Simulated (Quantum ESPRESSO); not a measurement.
# Which axis? Three views of Sr₂GaSbO₆

Sr₂GaSbO₆ (space group I4/m, No. 87), a = 5.521 Å and c = 8.013 Å. Cell and atoms were relaxed with PBEsol in Quantum ESPRESSO.

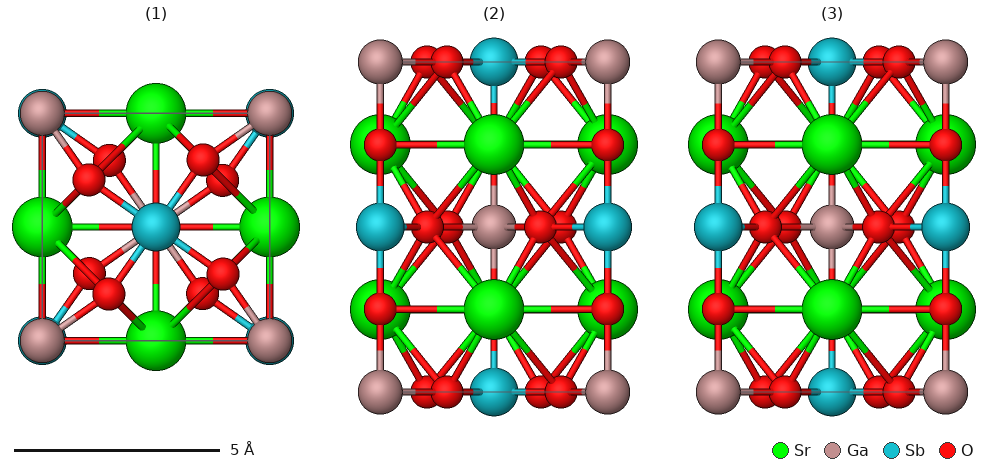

**Which panel looks down c?** Panel (1). Down c the outline of a tetragonal cell is a square, 5.52 Å on a side. The other two show rectangles of 5.52 by 8.01 Å.

Atoms that lie behind one another merge in such a view: the 45 balls drawn show at 27 places down a, 27 places down b and 17 places down c.

Run time: 12 min on 4 MPI ranks of Arm Neoverse V1, shared host (Quantum ESPRESSO's pw.x, cell relaxation, PBEsol, Sr2GaSbO6, 10 atoms, k-mesh 6×6×6, cutoff 612.3 eV).

[This study's Quantum ESPRESSO runs used version 7.5.]
